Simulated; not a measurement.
# AlAs (F-43m) under biaxial strain in the (001) plane, part 3 of 3

Aim: how do the optical modes of AlAs (F-43m) shift and split under this strain?

DFT LDA, scalar-relativistic, plane waves, PAW; PAW set soft_1.

So far, mean high-frequency dielectric constant: step 4 (modes at rest) 9.44; step 6 (strain 4 %) 9.87.

## 7. Relaxation of a member: biaxial strain of -4 % in the (001) plane

The cell takes a biaxial strain of -4 % in the (001) plane. The strained lengths are held, while the rest of the cell and the atoms relax.

Input file input.yaml:

```yaml
crystal:
  lattice:
    - [0.0, 2.7018592452, 2.8970612647]
    - [2.7018592452, 0.0, 2.8970612647]
    - [2.7018592452, 2.7018592452, 0.0]
  atoms:
    - { symbol: Al, position: [0.0, 0.0, 0.0] }
    - { symbol: As, position: [0.75, 0.75, 0.75] }
  conventional_axes: [[-1, 1, 1], [1, -1, 1], [1, 1, -1]]
kpoints:
  mp_grid: { grid: [12, 12, 12] }
hamiltonian:
  xc: lda
  pseudopotentials: { kind: paw, paw: { folder: soft_1 }, xc_functional: pbe }
scf:
  occupations: { method: gaussian, width: 0.02 }
output:
  forces: true
  stress: true
  eigenvalues: true
relax:
  adjacent_minimum: "off"
  f_tol: 0.001
  max_steps: 60
  cell: { stress_tol: 0.01, fix: [a, b, gamma] }
```

Command:

```bash
$ dft run input.yaml --threads 4 --pin off --max-ram 10240MiB --backend cpu --events-out ev --progress --plain --runs-dir out
```

Numbers of over 12 decimals in the logs are rounded to 6 here.

The log of the run:

```text
[...]
Crystal: 2 atoms, lattice volume = 42.297 Å³
Basis set: ecut = 420 eV, 821 PW (Γ)
Bands: 13, of which v1, the nominal top of the filled ones, is band 9 counted from 1 (8 counted from 0)
Symmetry: 8 space group operations
[...]
k-points: 163 of 1728 (time reversal used)
[...]
k-point 162: bands = [... 5 lower, -3.7577, 0.5362, 4.6251, 4.6251, 8.0808, 9.2567, 17.2737, 17.2737]
--- Relaxed structure (3 steps of the walk, 3 accepted, 1 SCFs on fresh bases) ---
[...]
cell:  # Å, volume = 42.6832 Å³
    - [0, 2.7018592452, 2.923492]
    - [2.7018592452, 0, 2.923492]
    - [2.7018592452, 2.7018592452, 0]
  atoms:
    - { symbol: Al, position: [0, 0, 0] }
    - { symbol: As, position: [0.750000, 0.750000, 0.750000] }
[key lines of the parts left out:]
SCF converged after 5 iterations
Free energy (F): -5287.441449 eV
Fermi energy:    7.174316 eV
P = ⅓ Tr σ = 3.4171 GPa (34.171 kbar)
```

The job ended after 22 s (4 threads of Intel Xeon at 2.50GHz (Skylake/Cascade Lake), shared host; peak memory 0.47 GiB).

The steps of the relaxation:

| step | energy less that of the first step (eV) | largest force component (eV/Å) | pressure (GPa) | volume (Å³) |
| --- | --- | --- | --- | --- |
| 1 | 0.0000 | 0.0000 | 4.29 | 42.30 |
| 2 | -0.0015 | 0.0000 | 3.53 | 42.63 |
| 3 | -0.0016 | 0.0000 | 3.42 | 42.68 |
| 4* | -0.0016 | 0.0000 | 3.42 | 42.68 |

Relaxation steps marked * repeat the geometry before them on a plane-wave basis chosen anew for their cell, so energy and pressure can jump there.

Forces are held to the 8 operations that the run works with; a distortion that breaks them can't arise in this run.

| conventional cell, symmetrised | before | after | change |
| --- | --- | --- | --- |
| a (Å) | 3.821 | 3.821 | +0.0 % |
| b (Å) | 3.821 | 3.821 | +0.0 % |
| c (Å) | 5.794 | 5.847 | +0.9 % |
| volume (Å³/atom) | 21.15 | 21.34 | +0.9 % |

The relaxed structure:

```xyz
2
Lattice="0.0000 2.7019 2.9235 2.7019 0.0000 2.9235 2.7019 2.7019 0.0000" Properties=species:S:1:pos:R:3 pbc="T T T"
Al    0.0000    0.0000    0.0000
As    4.0528    4.0528    4.3852
```

Numbers from this step:

```yaml
pressure: 3.417 GPa
gap_on_the_k_mesh: 0.9728 eV
volume_per_atom: 21.34 Å³
```

The forces vanish by symmetry.

## 8. Modes of this member: biaxial strain of -4 % in the (001) plane

The zone-centre modes follow for biaxial strain of -4 % in the (001) plane, with the response to a field.

input.yaml, the sections that differ from step 7:

```yaml
crystal:
  lattice:
    - [0.0, 2.7018592452, 2.923492425]
    - [2.7018592452, 0.0, 2.923492425]
    - [2.7018592452, 2.7018592452, 0.0]
  atoms:
    - { symbol: Al, position: [0.0, 0.0, 0.0] }
    - { symbol: As, position: [0.75, 0.75, 0.75] }
scf:
  occupations: { method: fixed }
output:
  eigenvalues: true
phonons:
  method: dfpt
  dielectric: true
  rigid_motions: translations
# kpoints, hamiltonian: as in step 7
# relax: removed
```

The log of the run:

```text
[...]
Crystal: 2 atoms, lattice volume = 42.683 Å³
Basis set: ecut = 420 eV, 821 PW (Γ), exchange–correlation on 54×54×54 points (8 copies of the dense FFT grid, shifted against one another)
Bands: 13, of which v1, the nominal top of the filled ones, is band 9 counted from 1 (8 counted from 0)
Symmetry: 8 space group operations
k-points: 868 of 1728 (irreducible under 1 space group operation, time reversal used)
[...]
optical modes at Γ + LO–TO along q̂ = [1.0000, 0.0000, 0.0000]:
      ω (cm⁻¹)  modes    IR ((D/Å)²/amu)
[...]
optical modes at Γ + LO–TO along q̂ = [0.0000, 1.0000, 0.0000]:
      ω (cm⁻¹)  modes    IR ((D/Å)²/amu)
[...]
381.91      1             6.5283
        402.88      1             4.7655
  optical modes at Γ + LO–TO along q̂ = [0.0000, 0.0000, 1.0000]:
      ω (cm⁻¹)  modes    IR ((D/Å)²/amu)
        369.45      2             9.5310
        423.63      1             6.5283
[key lines of the parts left out:]
SCF converged after 8 iterations
Free energy (F): -5287.441449 eV
Fermi energy:    6.687921 eV
```

The job ended after 3.7 min (4 threads; peak memory 1.9 GiB).

Numbers from this step:

* sum-rule residual before enforcement: 7.80e-5 eV/Å²
* miss of the charge sum rule: 8.21e-4 e
* estimated error of the dielectric tensor: 0.02728
* estimated error of the Born charges: 0.01659 e
* highest optical mode at the zone centre (no LO-TO term): 381.9 cm⁻¹
* lowest optical zone-centre mode: 369.4 cm⁻¹
* mean high-frequency dielectric constant: 9.385
* largest Born charge (third of the trace): 2.139 e
* mean static dielectric constant: 11.29
* top of the zone-centre spectrum with the field: 423.6 cm⁻¹

Without the LO-TO term. Patterns of degenerate modes are one choice out of their space. Modes at Γ, with each element's share of the kinetic energy:

| mode | frequency (cm⁻¹) | symmetry | Al % | As % |
| --- | --- | --- | --- | --- |
| 1 | 0.0 | acoustic | 26 | 74 |
| 2 | 0.0 | acoustic | 26 | 74 |
| 3 | 0.0 | acoustic | 26 | 74 |
| 4 | 369.4 | E | 74 | 26 |
| 5 | 369.4 | E | 74 | 26 |
| 6 | 381.9 | B2 | 74 | 26 |

Transverse modes. Lines of the infrared spectrum (strongest = 100):

| position (cm⁻¹) | label | relative intensity |
| --- | --- | --- |
| 370 | E | 100 |
| 382 | B2 | 68 |

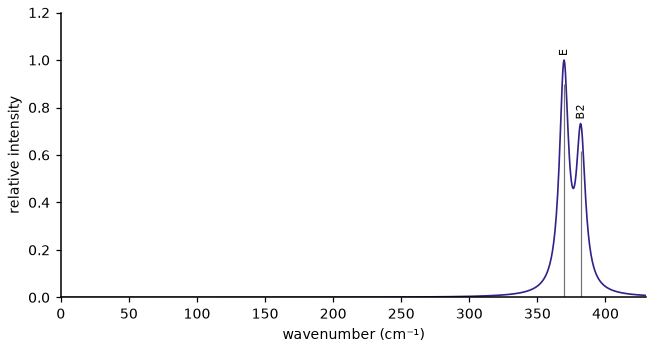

The infrared spectrum, broadened with Lorentzians of width 8 cm⁻¹; bars mark the lines.

Without the LO-TO term the lowest optical mode is real, 369 cm⁻¹, and the highest lies at 381.9 cm⁻¹.

The log warns of the k mesh: “the force constants stand on the 12×12×12 k-mesh, whose period is 13.60 times the interband length at k = (0.0000, 0.0000, 0.0000), direct gap 2.123 eV, under 14: take them and everything formed from them as unconverged”. So the frequencies of this run count as unconverged too.

## 9. All members side by side

The members are set side by side, also those not shown above.

Stress is positive in compression; energies are extrapolated to zero smearing, and E0 is that at rest; the axis is the normal of the plane; the edges not held and the atoms are relaxed in each cell. State of the crystal along the series:

| strain (%) | in-plane stress (GPa) | free strain along [001] (%) | E - E0 (meV/atom) | gap on mesh (eV) | ε∞ along the axis | ε∞ across the axis, mean | ε0 along the axis | ε0 across the axis, mean | largest Born charge in size, a third of the trace (e) | top mode with the field, highest of q along x, y and z (cm⁻¹) |
| --- | --- | --- | --- | --- | --- | --- | --- | --- | --- | --- |
| -4 | 5.123 | 3.875 | 27.22 | 0.9728 | 9.709 | 9.223 | 11.95 | 10.97 | 2.139 | 423.6 |
| -3 | 3.714 | 2.936 | 14.98 | 1.066 | 9.605 | 9.246 | 11.78 | 11.04 | 2.138 | 416.2 |
| -2 | 2.395 | 1.978 | 6.514 | 1.155 | 9.526 | 9.29 | 11.64 | 11.14 | 2.139 | 408.9 |
| -1 | 1.16 | 0.9996 | 1.597 | 1.241 | 9.47 | 9.354 | 11.52 | 11.27 | 2.142 | 401.7 |
| 0 | 0.004054 | 0 | 0 | 1.325 | 9.438 | 9.438 | 11.44 | 11.44 | 2.148 | 394.5 |
| 1 | -1.08 | -1.02 | 1.516 | 1.214 | 9.433 | 9.545 | 11.38 | 11.64 | 2.157 | 391.9 |
| 2 | -2.089 | -2.075 | 5.933 | 1.109 | 9.453 | 9.675 | 11.35 | 11.87 | 2.167 | 389.1 |
| 3 | -3.031 | -3.16 | 13.05 | 1.011 | 9.503 | 9.831 | 11.35 | 12.15 | 2.181 | 386.1 |
| 4 | -3.911 | -4.279 | 22.69 | 0.9188 | 9.584 | 10.02 | 11.38 | 12.48 | 2.198 | 383 |

Without the LO-TO term; optical modes are counted from below at rest and tracked from member to member by their patterns, and modes that stay within 0.3 cm⁻¹ of each other stand once; labels, where given, are those at rest; the edges not held and the atoms are relaxed in each cell. Optical modes along the series:

| strain (%) | optical mode 1 T2, singlet (cm⁻¹) | optical mode 2 T2, doublet (cm⁻¹) |
| --- | --- | --- |
| -4 | 381.9 | 369.4 |
| -3 | 375.9 | 367.1 |
| -2 | 369.9 | 364.5 |
| -1 | 364.1 | 361.6 |
| 0 | 358.4 | 358.4 |
| 1 | 352.7 | 354.9 |
| 2 | 347.1 | 351.2 |
| 3 | 341.6 | 347.2 |
| 4 | 336.2 | 343.1 |

Value and slope at zero strain of a cubic (a lower polynomial where under five rows exist) through the rows within 2 % of rest. Slopes at rest:

| mode | frequency (cm⁻¹) | shift per percent of strain (cm⁻¹) | shift per GPa of compressive stress (cm⁻¹) |
| --- | --- | --- | --- |
| optical mode 1 T2, singlet | 358.3 | -5.71 | 5.1 |
| optical mode 2 T2, doublet | 358.3 | -3.34 | 2.98 |

## 10. Outcome

* members: 9
* highest optical mode at the zone centre (no LO-TO term), at rest: 358.4 cm⁻¹
* biaxial modulus in the (001) plane: 112 GPa
* optical mode 1 T2, singlet, shift per percent: -5.71 cm⁻¹
* optical mode 2 T2, doublet, shift per percent: -3.34 cm⁻¹

**Reading.** The stress changes by 1.12 GPa for each percent, a biaxial modulus of 112 GPa in the (001) plane. For each percent the free edge responds with -1.01 %. The strain lowers the symmetry: the level at 358.4 cm⁻¹ splits, into 381.9 and 369.4 cm⁻¹ at -4 %. The fastest shift in the table of slopes is -5.7 cm⁻¹ for each percent (optical mode 1 T2, singlet), or 5.1 cm⁻¹ for each GPa of compressive stress. For small strain, the measured shift of a line that Raman or infrared light can see, divided by its slope, estimates the stress, if the state of stress is of this kind. For infrared-active modes these slopes hold for the transverse lines; longitudinal ones carry the field and shift otherwise. With the field response the log warns that the k mesh is coarse for the force constants too, so the frequencies are to be taken as unconverged. These are harmonic frequencies at zero temperature: anharmonic shifts, linewidths and thermal expansion are left out. The PAW files were made for PBE; the program adapts parts of them to the functional of the run, but their partial waves stay those of PBE, an approximation that was not tested in this session. Only the zone centre was solved, so an instability at another wavevector cannot show here.

[Logs are printed without paths, hosts, clocks, repeated set-up lines and the standing remarks that a program may print on its own settings, such as how far it seeks lower states.]

[Hosts, paths, dates, database ids (printed as entryN), source tags and the programs' standing remarks are cut or masked in the printed files.]
